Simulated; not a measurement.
# Charge state +1 of Cr_C in C (Fd-3m), part 2 of 2

How does the lattice of C (Fd-3m) respond to Cr_C at charge +1, and which states lie at the filling edge? The model is a cell of 128 host atoms with 1 C taken out and 1 Cr put in.

Plane-wave PAW DFT, PBEsol; relaxation and single points of a defect supercell at fixed charge in a uniform background.

So far: Starting point; Geometry, PBEsol.

### 3. Single point on the relaxed structure

Level of this step: plane-wave PAW DFT, PBEsol; single point of a charged defect supercell on the structure relaxed with PBEsol; PAW set soft_1.

Defect states can disperse in a cell of this size, so the energy is taken again at a 2×2×2 shifted mesh, on the relaxed structure. This run also reports how far each state near the gap is spread, and the spin density at the nuclei.

The sampling is now a 2×2×2 shifted mesh.

The input, qp1_M1.point/input.yaml:

```yaml
crystal:
  checkpoint: "../qp1_M1.relax.run"
  host: checkpoint
total_charge: 1
basis:
  ecutwfc: 420
  xc_grid: 2
hamiltonian:
  xc: pbesol
  pseudopotentials: { kind: paw, paw: { folder: soft_1 }, xc_functional: pbe }
kpoints:
  mp_grid: { grid: [2, 2, 2], shift: [0.5, 0.5, 0.5] }
magnetization:
  spin_polarized: true
  initial_magnetization: 1
  spin_locking: { lock_magnetization: hard }
scf:
  occupations: { method: fermi_dirac, width: 0.01 }
  max_iter: 80
output:
  forces: true
  eigenvalues: true
  charged_corrections:
    epsilon: 5.87
    static_epsilon: 5.87
    defect_position: [0.5, 0.5, 0.5]
  eigenstates: { localisation: true }
  populations: true
  efg: {}
checkpoint:
  read: "../qp1_M1.relax.run"
  write: "../qp1_M1.point.run"
  compress: false
  write_wavefunctions: false
  write_every: 100000
```

Run with:

```bash
> dft run input.yaml --threads 4 --pin off --max-ram 7536MiB --backend cpu --events-out ev --progress --plain --runs-dir out
```

Numbers of over 12 decimals in the logs are rounded to 6 here.

Output:

```text
[...]
Warning: at least one further symmetry operation maps every atom of the structure, as the run holds it, onto an atom to within 3.36e-5 (fractional), and is not used: no operation is sought that the atoms, as the run holds them, miss by more than 2.00e-5, [...]
crystal.checkpoint: the structure is that of <dir>, a `relax` run, at its step 14: its result, under pbesol at a charge of 1 e; 128 atoms read, 0 with a starting moment; crystal.structure_sha256 for this input is
[...]
Crystal: 128 atoms, lattice volume = 718.100 Å³
Basis set: ecut = 420 eV, 14163 PW (Γ), exchange–correlation on 144×144×144 points (8 copies of the dense FFT grid, shifted against one another)
Bands: 389, of which v1, the nominal top of the filled ones, is band 261 counted from 1 (260 counted from 0)
Symmetry: 1 space group operations
[...]
k-points: 4 of 8 (time reversal used)
[...]
Starting moments: Σ|m| = 1 μB on 128 of 128 sites; this step starts from the density that it was given
[...]
SCF iter  15: F=-34681.940349 eV  HF=-34681.940349 eV  |F-HF|=9.31e-10  |Δ(HF+E_count)|=   2.60e-9  Δρ=2.23e-7 (↑2.23e-7 ↓1.21e-7)  dr2=1.01e-9  dr2_m=5.61e-11  M=1.000 μB ∫|m|=1.510 μB  ethr=1.54e-12  ⟨swp⟩=1.0  Hψ=7616  notcnv=0
SCF 1 converged in 15 iterations: F = -34681.940349 eV  dr2 = 1.01e-9
[...]
SCF converged after 15 iterations
Stability checked in part: among states of this total moment the steps that led to this state did not find it unstable. No probe was made; neither looks for a lower state of another moment (fixed_total_moment; see scf.lower_state_search)
an eigenvalue changed by more than its tolerance at an iteration that met the thresholds in force, so the SCF went on 1 time: the last check was not made
the last check of whether an eigenvalue changes by more than its tolerance under the output density was not made (no_room)
Magnetization: 1.0000 μB (261.0000 up, 260.0000 down)
Absolute magnetization: 1.5107 μB (∫|ρ↑−ρ↓|, with the PAW one-centre terms)
[...]
Per-site moments (μB) at R_I (Å): [(-0.00067166, 0.634060), (-0.000630582, 0.633966), (-0.000664203, 0.633798), [... 125 left out ...]
Free energy (F): -34681.940349 eV
[...]
Internal energy: -34681.935723 eV  (E = F + TS)
E sigma→0 (E₀):  -34681.938036 eV
Entropy (-TS):   -0.004627 eV (-0.036 meV/atom)
Fermi energy:    13.489364 (↑ 13.485908, ↓ 13.988928) eV
[...]
--- Forces (eV/Å), atoms counted from 1 ---
  atom   1  C      0.03644471     0.02130315     0.02068070
  atom   2  C     -0.04208776    -0.02119842    -0.02064072
  [... 50 atoms left out ...]
  atom  53  C      0.19874730    -0.09031074    -0.09149481
  atom  54  C     -0.54480160    -0.08268484    -0.08147479
  [... 23 atoms left out ...]
  atom  78  C      0.01447874    -0.40938147     0.07368663
  [... 5 atoms left out ...]
  atom  84  C      0.01720719     0.07288699    -0.40706578
  atom  85  Cr     0.32759871     0.34073651     0.34163359
  atom  86  C     -0.23042770     0.09887942     0.10435547
  atom  87  C      0.03041786    -0.00712230    -0.06945450
  [... 3 atoms left out ...]
  atom  91  C      0.01897954    -0.10866132     0.20805083
  [... 1 atom left out ...]
  atom  93  C      0.02807143    -0.06529942    -0.01141964
  [... 23 atoms left out ...]
  atom 117  C      0.13549665     0.00156068    -0.00128481
  [... 11 atoms left out ...]
  max |Σ_I F_I| component: 3.69e-6 eV/Å
--- PAW observables at the nuclei: V_zz in 10²¹ V/m², potentials from the cell's mean, atoms counted from 1 ---
  [... 104 lines on atoms farther from the defect left out ...]
  atom  53  C  V_zz =    +0.551943   η = 0.3307   by run symmetry: allowed
            electrostatic potential = -418.979311 V   contact ρ = 860.066340 e/Å³   contact ρ_s (e/Å³): all electrons +0.083503, valence +0.084843
  atom  54  C  V_zz =    -2.277632   η = 0.3355   by run symmetry: allowed
[...]
atom  78  C  V_zz =    -2.193770   η = 0.1223   by run symmetry: allowed
[...]
atom  84  C  V_zz =    -2.193519   η = 0.1207   by run symmetry: allowed
[...]
atom  85  Cr V_zz =    -3.563614   η = 0.9148   by run symmetry: allowed
[...]
atom  86  C  V_zz =    -2.254279   η = 0.2073   by run symmetry: allowed
[...]
atom  87  C  V_zz =    +0.230849   η = 0.3707   by run symmetry: allowed
[...]
atom  91  C  V_zz =    +0.346192   η = 0.4702   by run symmetry: allowed
[...]
atom  93  C  V_zz =    +0.232907   η = 0.3595   by run symmetry: allowed
[...]
atom 117  C  V_zz =    +0.531188   η = 0.2220   by run symmetry: allowed
[...]
--- Charged-cell corrections in eV (Makov–Payne, q = +1.000 e, ε = 5.870) ---
[...]
E_corr1          = +0.395605  (monopole, q²α_M/2εL)
[...]
--- Band table (eV; the first three rows and the last of 8) ---
[...]
[... further k-points left out ...]
--- Löwdin populations: 128 sites ---
  site symbol       q [e]    m [muB]
     0      C      3.9818    -0.0010
     1      C      3.9818    -0.0009
  [... 50 atoms left out ...]
    52      C      3.9902     0.0069
    53      C      4.1152    -0.0383
  [... 23 atoms left out ...]
    77      C      4.1128    -0.0384
  [... 5 atoms left out ...]
    83      C      4.1129    -0.0384
    84     Cr     13.1405     1.1761
    85      C      4.1464    -0.0349
    86      C      3.9822     0.0117
  [... 3 atoms left out ...]
    90      C      3.9851     0.0029
  [... 1 atom left out ...]
    92      C      3.9822     0.0116
  [... 23 atoms left out ...]
   116      C      3.9801     0.0041
  [... 11 atoms left out ...]
  spilling = 0.003207 (of n_electrons = 521.000000)
```

Elapsed: 6.5 min, on 4 threads of Arm Neoverse V1, shared host; peak memory 5.6 GiB; 24 min of CPU time.

Reading the cycles: dr2 is the Hartree energy of the density residual (eV), the measure of convergence; HF is the Harris–Foulkes estimate of the energy, which meets the free energy F at convergence.

Under PBEsol at a 2×2×2 shifted mesh the largest force component on this structure is 0.54 eV/Å, so it isn't at rest in these settings.

From eigenstates.tsv, first k-point; energies on the run's zero. The participation number counts the atoms that a state is spread over, of 128; bands count from 0.

| spin | band | energy (eV) | occupation | participation | largest share on | share |
| --- | --- | --- | --- | --- | --- | --- |
| down | 254 | 12.396 | 1.00 | 37.5 | Cr85 | 0.10 |
| down | 255 | 12.565 | 1.00 | 53.1 | Cr85 | 0.10 |
| down | 256 | 12.589 | 1.00 | 54.5 | Cr85 | 0.10 |
| down | 257 | 12.990 | 1.00 | 113.7 | Cr85 | 0.03 |
| down | 258 | 13.443 | 1.00 | 115.7 | Cr85 | 0.03 |
| down | 259 | 13.475 | 1.00 | 115.4 | Cr85 | 0.03 |
| down | 260 | 14.504 | 0.00 | 1.9 | Cr85 | 0.72 |
| down | 261 | 14.820 | 0.00 | 1.9 | Cr85 | 0.72 |
| down | 262 | 17.047 | 0.00 | 6.7 | Cr85 | 0.36 |
| down | 263 | 17.093 | 0.00 | 6.6 | Cr85 | 0.35 |
| down | 264 | 17.148 | 0.00 | 6.9 | Cr85 | 0.35 |
| up | 255 | 12.502 | 1.00 | 84.1 | Cr85 | 0.07 |
| up | 256 | 12.531 | 1.00 | 81.2 | Cr85 | 0.07 |
| up | 257 | 12.970 | 1.00 | 117.9 | Cr85 | 0.03 |
| up | 258 | 13.382 | 1.00 | 3.5 | Cr85 | 0.53 |
| up | 259 | 13.422 | 1.00 | 6.9 | Cr85 | 0.38 |
| up | 260 | 13.440 | 0.99 | 19.8 | Cr85 | 0.21 |
| up | 261 | 13.497 | 0.26 | 7.8 | Cr85 | 0.35 |
| up | 262 | 16.797 | 0.00 | 6.9 | Cr85 | 0.35 |
| up | 263 | 16.828 | 0.00 | 6.7 | Cr85 | 0.34 |
| up | 264 | 16.886 | 0.00 | 6.8 | Cr85 | 0.34 |
| up | 265 | 18.293 | 0.00 | 118.1 | C83 | 0.01 |

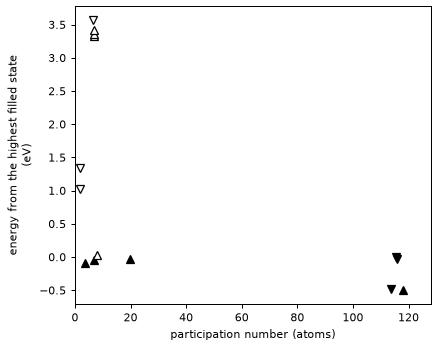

States next to the filling edge at the first k-point: energy against spread. Filled marks are occupied, open marks empty; triangles up and down are the spins.

Valence electrons by atom (Löwdin), nearest atoms first, with the excess over far atoms of the same element, which can also hold differences between inequivalent host sites (the log counts sites from 0):

| atom | distance from the centre (Å) | electrons | excess |
| --- | --- | --- | --- |
| Cr85 | 0.09 | 13.140 | - |
| C86 | 1.71 | 4.146 | 0.165 |
| C54 | 1.78 | 4.115 | 0.133 |
| C84 | 1.80 | 4.113 | 0.131 |
| C78 | 1.80 | 4.113 | 0.131 |
| C117 | 2.53 | 3.980 | -0.002 |
| C53 | 2.53 | 3.990 | 0.008 |
| C93 | 2.54 | 3.982 | 0.000 |

The largest moments in the atoms' spheres: Cr85 0.84, C54 -0.02, C78 -0.02, C84 -0.02, C86 -0.02, C83 0.01 μB.

Contact couplings A = (2/3) μ0 ge μB gN μN ρs / (2S h), for each element's most abundant magnetic isotope:

| atom | isotope | distance from the centre (Å) | contact spin density (e/Å³) | A (MHz) |
| --- | --- | --- | --- | --- |
| C83 | 13C | 2.56 | 0.129 | 21.4 |
| C77 | 13C | 2.56 | 0.128 | 21.4 |
| Cr85 | 53Cr | 0.09 | -0.556 | 20.9 |
| C87 | 13C | 2.55 | 0.108 | 18.0 |
| C93 | 13C | 2.54 | 0.108 | 17.9 |
| C86 | 13C | 1.71 | -0.0997 | -16.6 |
| C109 | 13C | 2.56 | 0.0919 | 15.3 |
| C115 | 13C | 2.56 | 0.0917 | 15.3 |
| C84 | 13C | 1.80 | -0.0889 | -14.8 |
| C78 | 13C | 1.80 | -0.0889 | -14.8 |

From the caveats of place-levels on the PBEsol run of this state at a 2×2×2 shifted mesh, each cut to its opening words:

- charge +1 (1 μB): a band-filling correction moves a carrier to the host's band edge, which changes its energy by -0.263 eV

### 4. Outcome

| Property | Result |
| --- | --- |
| charge | +1 |
| total moment | 1.00 μB, locked in the input |
| energy gained in the first finished relaxation of this state as set up | 13.06 eV, from the randomly displaced start |
| largest displacement from the ideal sites | 0.26 Å |
| neighbours of Cr85 | C 1.77, C 1.77, C 1.77, C 1.81, C 2.46, C 2.48, C 2.48 Å |
| move of Cr85 off its site | 0.09 Å |
| states at the filling edge | filled in part |
| largest moment in an atom's sphere | 0.84 μB on Cr85 |

At charge +1 the cell relaxes by 13.06 eV from its start (a figure that depends in part on that start) in its first finished relaxation; after the last one (PBEsol) atoms stand up to 0.26 Å from the ideal sites. place-levels (PBEsol) holds charge +1 at 1 μB, and puts (+1/0) at 0.00 eV (with band filling) above the valence top, with a gap of 4.02 eV. The energy fell by 13.062 eV from the randomly displaced start; against the sites as typed, C78 ends farthest off, by 0.26 Å, once the mean shift is taken out. Against a neutral run at the same places, place-levels reads the difference in charge as narrow (1.20 Å where it is widest against the cell, wide from 1.42 Å); the carrier so read can be that of either run. Under PBEsol at a 2×2×2 shifted mesh, some levels at the filling edge are filled in part, under a smearing of 0.01 eV. Under PBEsol at a 2×2×2 shifted mesh, the place-levels run that reads this state adds a band-filling term of -0.26 eV, which it does where it finds carriers beyond a band edge of the host. What this leaves open: PBEsol makes the gap too small and tends to spread out bound carriers; force components of up to 0.54 eV/Å remain in a run at the final settings.

[Logs are printed without paths, hosts, clocks, repeated set-up lines and the standing remarks that a program may print on its own settings, such as how far it seeks lower states.]

[Hosts, paths, dates, database ids (printed as entryN), source tags and the programs' standing remarks are cut or masked in the printed files.]

[A defect's name tells the site on which it was built; relaxed atoms can leave that site.]

[For some hosts the program warned that the k-mesh of the response run may be too coarse for force constants and the static dielectric constant; such warnings are not shown here.]
